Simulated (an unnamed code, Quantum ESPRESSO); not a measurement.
**MnI2: the Hubbard U worked by hand**

What arithmetic lies between the response of the shell of MnI2 and its U?

Program: the unnamed code. Level of theory: PBE, U by linear response; plane waves, U on orthogonalised atomic orbitals unless named otherwise, collinear spin, no spin–orbit coupling. Results are calculated unless marked as measured.

The database entry behind the starting cell has ideal inner coordinates that were not refined, so it need not match the best structure at ambient conditions.

## (1) Starting point

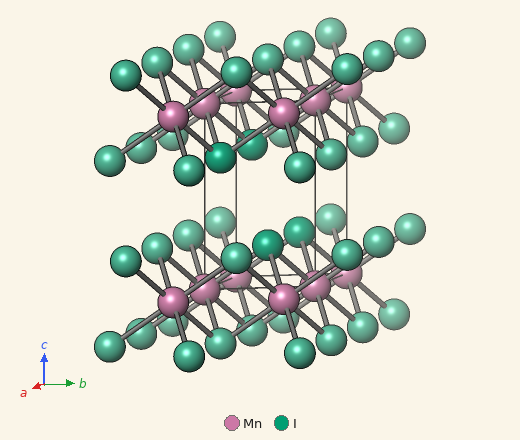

Start, viewed slightly off an axis; manganese pink, iodine teal. 2×1×1 cells are drawn. Some periodic images of atoms are drawn too.

Structure file:

```cif
data_structure
_symmetry_space_group_name_H-M 'P 1'
_symmetry_Int_Tables_number 1
_cell_length_a 4.1600
_cell_length_b 4.1600
_cell_length_c 6.8200
_cell_angle_alpha 90.000
_cell_angle_beta 90.000
_cell_angle_gamma 120.000
_cell_volume 102.21
loop_
_atom_site_label
_atom_site_type_symbol
_atom_site_fract_x
_atom_site_fract_y
_atom_site_fract_z
_atom_site_occupancy
Mn1 Mn 0.00000 0.00000 0.00000 1
I2 I 0.33333 0.66667 0.25000 1
I3 I 0.66667 0.33333 0.75000 1
```

## (2) The response run

input.yaml reads:

```yaml
crystal:
  lattice:
    - [4.16, 0.0, 0.0]
    - [-2.08, 3.60266568, 0.0]
    - [0.0, 0.0, 6.82]
  atoms:
    - { symbol: Mn, position: [0.0, 0.0, 0.0], spin: 5.1 }
    - { symbol: I, position: [0.333333333, 0.666666667, 0.25] }
    - { symbol: I, position: [0.666666667, 0.333333333, 0.75] }
magnetization:
  spin_polarized: true
kpoints:
  mp_grid: { grid: [6, 6, 3] }
hamiltonian:
  xc: pbe
  hubbard:
    sites: [{ species: Mn, l: d, u_eff: linear-response }]
    projectors: ortho-atomic
    lr: { qmesh: [2, 2, 1] }
  pseudopotentials: { kind: nc, accuracy: standard }
scf:
  occupations: { method: fermi_dirac, width: 0.05 }
output:
  eigenvalues: true
basis:
  ecutwfc: 1142.88
```

The run is started by

```
$ dft run input.yaml --threads 4 --pin off --max-ram 8192MiB --backend cpu --events-out ev --progress --plain --runs-dir out
```

Numbers of over 12 decimals in the logs are rounded to 6 here.

Log:

```text
Warning: basis.ecutwfc = 1142.88 eV is below the records' recommended 1306.14654 eV, and the density's cutoff is lower with it unless basis.ecutrho_ratio is high enough to keep the records' density cutoff: compare with a run at a higher cutoff
Engine: dft, x86_64-unknown-linux-gnu
Pseudopotentials: kind: nc
[...]
k-point 0 ↑: bands = [... 11 lower, 0.9950, 4.1395, 4.1395, 4.2113, 4.4656, 4.4656, 7.5842, 8.9361, ... 3 higher]
  k-point 1 ↑: bands = [... 11 lower, 1.4366, 3.1172, 4.0325, 4.0325, 4.5916, 4.5916, 8.5078, 9.0248, ... 3 higher]
  k-point 2 ↑: bands = [... 11 lower, 1.0416, 3.0027, 3.6113, 3.7132, 4.3444, 4.5389, 8.4786, 9.6427, ... 3 higher]
  k-point 16 ↓: bands = [... 11 lower, 3.3149, 7.9120, 8.0175, 8.0175, 8.2192, 8.2192, 9.5143, 10.7460, ... 3 higher]
Occupation matrices written to <dir>
[key lines of the parts left out:]
SCF converged after 11 iterations
Magnetization: 5.0000 μB (17.0000 up, 12.0000 down)
Free energy (F): -3668.847148 eV
Fermi energy:    5.943507 eV
```

Wall time 54 s (4 threads of AMD EPYC 7R43, shared host); peak memory 1.5 GiB.

The cell holds one Mn shell, so at each wavevector the bare response χ₀ and the screened one χ are single numbers (electrons per eV of shift):

| q (fractions) | weight | χ₀ | χ |
| --- | --- | --- | --- |
| 0 0 0 | 0.25 | -0.1565 | -0.1032 |
| 0 -0.5 0 | 0.75 | -0.1641 | -0.1031 |

## (3) U from the wavevectors

In the supercell that the mesh stands for, the matrices χ₀ and χ are diagonal in q. The on-site element of χ₀⁻¹ − χ⁻¹ is then the weighted mean of 1/χ₀(q) − 1/χ(q):

| q | 1/χ₀ | 1/χ | difference (eV) | × weight |
| --- | --- | --- | --- | --- |
| 0 0 0 | -6.390 | -9.690 | 3.300 | 0.825 |
| 0 -0.5 0 | -6.094 | -9.699 | 3.605 | 2.704 |

The sum is U = 3.53 eV.

## (4) What came out

- U by hand: 3.53 eV
- the program's plain matrix element: 3.53 eV
- the U that it reports: 3.53 eV

In words: The hand sum gives 3.53 eV against the program's plain element of 3.53 eV. The point q = 0 alone, where all images are shifted together, would give 3.30 eV. Inverting the averaged responses instead, 1/⟨χ₀⟩ − 1/⟨χ⟩ = 3.53 eV, leaves out how a shift on one site moves its neighbours. U belongs to the state on which the response was measured and to the projectors (ortho-atomic); the state printed in the log is the closing SCF at the computed U.

[Logs and program files are shortened in this print: banners, set-up blocks, solver, clock and traceback lines can be left out without a mark of their own.]

[Logs are printed without paths, hosts, clocks, repeated set-up lines and the standing remarks that a program may print on its own settings, such as how far it seeks lower states.]

[Hosts, paths, dates, database ids (printed as entryN), source tags and the programs' standing remarks are cut or masked in the printed files.]

[Where a cell is said to come from a database of computed structures, the database is the Materials Project.]

[This study's Quantum ESPRESSO runs used version 7.5.]
